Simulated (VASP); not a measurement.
**Core levels calculation of TiBe₂ (part 1 of 2)**

TiBe₂ (P1, 6 atoms in the cell), computed with Kohn-Sham DFT of a periodic cell, PBEsol with D3(BJ), VASP PAW PBE potentials, recommended, no spin polarisation (VASP 6.6.1).

The structure derives from a Materials Project entry.

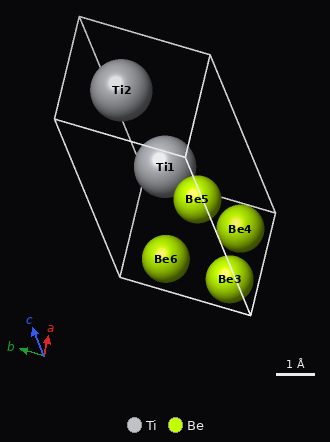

**Figure 1.** The structure (spheres-only view of the cell of the calculation, seen at an oblique angle; atoms are numbered from 1 in the order of the input).

## INCAR
```
SYSTEM = TiBe2
  PREC = Accurate
  ENCUT = 200
  EDIFF = 1E-6
  ISMEAR = 1
  SIGMA = 0.1
  LREAL = .False.
  LASPH = .True.
  NELM = 60
  ALGO = Fast
  ISIF = 2
  LWAVE = .False.
  LCHARG = .False.
  GGA = PS
  IVDW = 12
  ICORELEVEL = 1
  NBANDS = 18
  MAXMIX = 5
```

## KPOINTS
```
Automatic mesh
0
Gamma
  7 7 7
  0 0 0
```

## POSCAR
```
TiBe2
1.0
    0.0000000000      3.2188595323      3.2188595323
    3.2188595323      0.0000000000      3.2188595323
    3.2188595323      3.2188595323      0.0000000000
Ti Be
2 4
Direct
    0.5012580000      0.5026580000      0.4940310000
    0.7474040000      0.7518520000      0.7574540000
    0.1295960000      0.1283060000      0.1145170000
    0.6214590000      0.1395800000      0.1131660000
    0.1273960000      0.1199220000      0.6228420000
    0.1329620000      0.6117510000      0.1244190000
```

Run on 1 thread of Intel Xeon (Granite Rapids), 64 GiB of memory available, shared host.

Launched with:
```bash
cat potpaw_PBE.64/Ti_sv/POTCAR potpaw_PBE.64/Be/POTCAR > POTCAR
mpirun -np 1 vasp_std > vasp.out
```

## OSZICAR
```
N       E                     dE             d eps       ncg     rms          rms(c)
DAV:   1     0.176034490541E+03    0.17603E+03   -0.10117E+04  6584   0.105E+03
DAV:   2    -0.193639585957E+02   -0.19540E+03   -0.19211E+03  7416   0.353E+02
DAV:   3    -0.403647746879E+02   -0.21001E+02   -0.20538E+02 10944   0.904E+01
DAV:   4    -0.414995816345E+02   -0.11348E+01   -0.11121E+01  7370   0.202E+01
DAV:   5    -0.415428888711E+02   -0.43307E-01   -0.43091E-01  9266   0.354E+00    0.184E+01
RMM:   6    -0.322191883947E+02    0.93237E+01   -0.57503E+01  9317   0.517E+01    0.352E+00
RMM:   7    -0.331248993815E+02   -0.90571E+00   -0.95106E+00  9874   0.149E+01    0.337E+00
RMM:   8    -0.331318940075E+02   -0.69946E-02   -0.17270E+00  9029   0.903E+00    0.185E+00
RMM:   9    -0.332065497216E+02   -0.74656E-01   -0.10834E+00  9676   0.482E+00    0.798E-01
RMM:  10    -0.332191067024E+02   -0.12557E-01   -0.24614E-01  9072   0.307E+00    0.356E-01
RMM:  11    -0.332351463934E+02   -0.16040E-01   -0.17023E-01 10091   0.154E+00    0.372E-01
RMM:  12    -0.332398074159E+02   -0.46610E-02   -0.52320E-02 11265   0.945E-01    0.392E-01
RMM:  13    -0.332450158579E+02   -0.52084E-02   -0.51472E-02 10426   0.808E-01    0.776E-01
RMM:  14    -0.332443904791E+02    0.62538E-03   -0.29841E-02 10044   0.900E-01    0.271E-01
RMM:  15    -0.332462838329E+02   -0.18934E-02   -0.18788E-02 10002   0.526E-01    0.190E-01
RMM:  16    -0.332467587081E+02   -0.47488E-03   -0.65679E-03  9794   0.342E-01    0.106E-01
RMM:  17    -0.332473566273E+02   -0.59792E-03   -0.60838E-03 10589   0.252E-01    0.389E-02
RMM:  18    -0.332476647481E+02   -0.30812E-03   -0.31776E-03 10663   0.189E-01    0.105E-02
RMM:  19    -0.332479361968E+02   -0.27145E-03   -0.27949E-03 10112   0.143E-01    0.678E-03
RMM:  20    -0.332481072180E+02   -0.17102E-03   -0.17762E-03  9699   0.115E-01    0.754E-03
RMM:  21    -0.332482536142E+02   -0.14640E-03   -0.15137E-03  9534   0.954E-02    0.643E-03
RMM:  22    -0.332483540150E+02   -0.10040E-03   -0.10401E-03  9350   0.807E-02    0.294E-03
RMM:  23    -0.332484366629E+02   -0.82648E-04   -0.85323E-04  8852   0.670E-02    0.230E-03
RMM:  24    -0.332484990762E+02   -0.62413E-04   -0.64268E-04  8900   0.565E-02    0.182E-03
RMM:  25    -0.332485472671E+02   -0.48191E-04   -0.49730E-04  8044   0.471E-02    0.238E-03
RMM:  26    -0.332485854387E+02   -0.38172E-04   -0.39397E-04  8056   0.411E-02    0.190E-03
RMM:  27    -0.332486145382E+02   -0.29099E-04   -0.30083E-04  7787   0.352E-02    0.131E-03
RMM:  28    -0.332486385280E+02   -0.23990E-04   -0.24685E-04  6865   0.302E-02    0.479E-04
RMM:  29    -0.332486563282E+02   -0.17800E-04   -0.18383E-04  5929   0.264E-02    0.676E-04
RMM:  30    -0.332486715333E+02   -0.15205E-04   -0.15694E-04  5807   0.240E-02    0.387E-04
RMM:  31    -0.332486826763E+02   -0.11143E-04   -0.11578E-04  6092   0.219E-02    0.421E-04
RMM:  32    -0.332486924251E+02   -0.97489E-05   -0.10088E-04  5522   0.196E-02    0.454E-04
RMM:  33    -0.332486994627E+02   -0.70376E-05   -0.73444E-05  5102   0.180E-02    0.638E-04
RMM:  34    -0.332487057960E+02   -0.63333E-05   -0.65868E-05  5061   0.170E-02    0.138E-03
RMM:  35    -0.332487102670E+02   -0.44710E-05   -0.47315E-05  4834   0.159E-02    0.130E-03
RMM:  36    -0.332487144632E+02   -0.41963E-05   -0.44565E-05  6016   0.158E-02    0.760E-04
RMM:  37    -0.332487174186E+02   -0.29554E-05   -0.31432E-05  4705   0.142E-02    0.531E-04
RMM:  38    -0.332487200649E+02   -0.26463E-05   -0.28186E-05  4888   0.137E-02    0.200E-04
RMM:  39    -0.332487219711E+02   -0.19062E-05   -0.20886E-05  4510   0.132E-02    0.145E-04
RMM:  40    -0.332487237300E+02   -0.17589E-05   -0.19237E-05  4167   0.128E-02    0.193E-04
RMM:  41    -0.332487250028E+02   -0.12728E-05   -0.14389E-05  4247   0.128E-02    0.135E-04
RMM:  42    -0.332487261895E+02   -0.11867E-05   -0.13381E-05  3952   0.122E-02    0.155E-04
RMM:  43    -0.332487270341E+02   -0.84459E-06   -0.99723E-06  3842   0.120E-02
   1 F= -.35535309E+02 E0= -.35533455E+02  d E =-.556128E-02
```

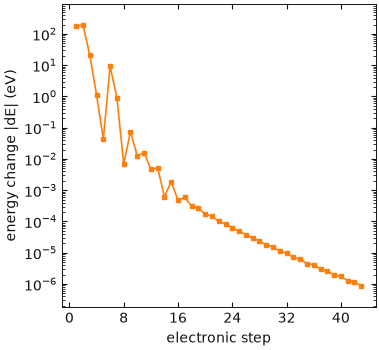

**Figure 2.** Convergence of the self-consistent field: energy change |dE| against the electronic step. It takes 43 electronic steps. The density is held fixed in the first few steps, and dE rises again when its update begins.

## Parts of OUTCAR
```
SYSTEM = TiBe2
   PREC = Accurate
   ENCUT = 200
   EDIFF = 1E-6
   ISMEAR = 1
   LREAL = .False.
   LASPH = .True.
   NELM = 60
   ISIF = 2
   GGA = PS
   IVDW = 12
 IVDW          = 12
 VDW_S6        =  1.00000000  s6, scaling of the dipole-dipole dispersion
 VDW_S8        =  2.94910002  s8, scaling of the dipole-quadrupole dispersion
 VDW_A1        =  0.44659999  a1, scaling of the critical radii
 VDW_A2        =  6.17420006  a2, offset of the critical radii
 VDW_RADIUS    = 50.20216178  two-body interaction cutoff (in Angstroms)
 VDW_CNRADIUS  = 21.16708996  CN, coordination number cutoff (in Angstroms)

 ion  position               nearest neighbor table
   1  0.501  0.503  0.494-   4 2.64   5 2.65   3 2.65   6 2.65   2 2.74   2 2.79   2 2.80   2 2.82

   2  0.747  0.752  0.757-   4 2.62   3 2.62   4 2.64   5 2.64   3 2.65   6 2.65   1 2.74   1 2.79
                             1 2.80   1 2.82
   3  0.130  0.128  0.115-   6 2.23   4 2.26   5 2.26   5 2.29   4 2.29   6 2.32   2 2.62   2 2.65
                             1 2.65
   4  0.621  0.140  0.113-   6 2.19   3 2.26   5 2.27   5 2.29   3 2.29   6 2.37   2 2.62   1 2.64
                             2 2.64
   5  0.127  0.120  0.623-   6 2.25   3 2.26   4 2.27   4 2.29   3 2.29   6 2.30   2 2.64   1 2.65

   6  0.133  0.612  0.124-   4 2.19   3 2.23   5 2.25   5 2.30   3 2.32   4 2.37   2 2.65   1 2.65

  LATTYP: Found a face centered cubic cell.
 ALAT       =     6.4377190646

  Lattice vectors:

 A1 = (   0.0000000000,   3.2188595323,   3.2188595323)
 A2 = (   3.2188595323,   0.0000000000,   3.2188595323)
 A3 = (   3.2188595323,   3.2188595323,   0.0000000000)

Analysis of symmetry for initial positions (statically):
=====================================================================
 Subroutine PRICEL returns:
 Original cell was already a primitive cell.

 Routine SETGRP: Setting up the symmetry group for a
 face centered cubic supercell.

 Subroutine GETGRP returns: Found  1 space group operations
 (whereof  1 operations were pure point group operations)
 out of a pool of 48 trial point group operations.

The static configuration has the point symmetry C_1 .

Analysis of symmetry for dynamics (positions and initial velocities):
=====================================================================
 Subroutine PRICEL returns:
 Original cell was already a primitive cell.

 Routine SETGRP: Setting up the symmetry group for a
 face centered cubic supercell.

 Subroutine GETGRP returns: Found  1 space group operations
 (whereof  1 operations were pure point group operations)
 out of a pool of 48 trial point group operations.

The dynamic configuration has the point symmetry C_1 .

 Subroutine INISYM returns: Found  1 space group operations
 (whereof  1 operations are pure point group operations),
 and found     1 'primitive' translations

----------------------------------------------------------------------------------------

                                     Primitive cell

  volume of cell :      66.7016

  direct lattice vectors                    reciprocal lattice vectors
     0.000000000  3.218859532  3.218859532    -0.155334520  0.155334520  0.155334520
     3.218859532  0.000000000  3.218859532     0.155334520 -0.155334520  0.155334520
     3.218859532  3.218859532  0.000000000     0.155334520  0.155334520 -0.155334520

  length of vectors
     4.552154806  4.552154806  4.552154806     0.269047281  0.269047281  0.269047281

  position of ions in fractional coordinates (direct lattice)
     0.501258000  0.502658000  0.494031000
     0.747404000  0.751852000  0.757454000
     0.129596000  0.128306000  0.114517000
     0.621459000  0.139580000  0.113166000
     0.127396000  0.119922000  0.622842000
     0.132962000  0.611751000  0.124419000

  ion indices of the primitive-cell ions
   primitive index   ion index
                 1           1
                 2           2
                 3           3
                 4           4
                 5           5
                 6           6

----------------------------------------------------------------------------------------

 KPOINTS: Automatic mesh

Automatic generation of k-mesh.
 Grid dimensions read from file:
 generate k-points for:    7    7    7

 Generating k-lattice:

  Cartesian coordinates                     Fractional coordinates (reciprocal lattice)
    -0.022190646  0.022190646  0.022190646     0.142857143  0.000000000  0.000000000
     0.022190646 -0.022190646  0.022190646     0.000000000  0.142857143  0.000000000
     0.022190646  0.022190646 -0.022190646     0.000000000  0.000000000  0.142857143

  Length of vectors
     0.038435326  0.038435326  0.038435326

  Shift w.r.t. Gamma in fractional coordinates (k-lattice)
     0.000000000  0.000000000  0.000000000

 Subroutine IBZKPT returns following result:
 ===========================================

 Found    172 irreducible k-points:

 Following reciprocal coordinates:
            Coordinates               Weight
  0.000000  0.000000  0.000000      1.000000
  0.142857  0.000000  0.000000      2.000000
  0.000000  0.142857  0.000000      2.000000
  0.000000  0.000000  0.142857      2.000000
  0.142857  0.142857  0.142857      2.000000
  0.285714  0.000000  0.000000      2.000000
  0.000000  0.285714  0.000000      2.000000
  0.000000  0.000000  0.285714      2.000000
  0.285714  0.285714  0.285714      2.000000
  0.428571  0.000000  0.000000      2.000000
  0.000000  0.428571  0.000000      2.000000
  0.000000  0.000000  0.428571      2.000000
  0.428571  0.428571  0.428571      2.000000
  0.142857  0.142857  0.000000      2.000000
  0.000000  0.142857  0.142857      2.000000
  0.142857  0.000000  0.142857      2.000000
  0.285714  0.142857  0.000000      2.000000
  0.000000  0.285714  0.142857      2.000000
  0.142857  0.000000  0.285714      2.000000
  0.142857  0.142857 -0.142857      2.000000
  0.285714  0.142857  0.285714      2.000000
  0.142857  0.285714  0.000000      2.000000
  0.142857 -0.142857 -0.142857      2.000000
  0.285714  0.285714  0.142857      2.000000
 [... further k-points ...]
```

The VASP run behind this (6 atoms in its input) took 77 s of wall time on one MPI rank of Intel Xeon 6975P-C (Granite Rapids). The machine was shared with other jobs, which can slow a run.
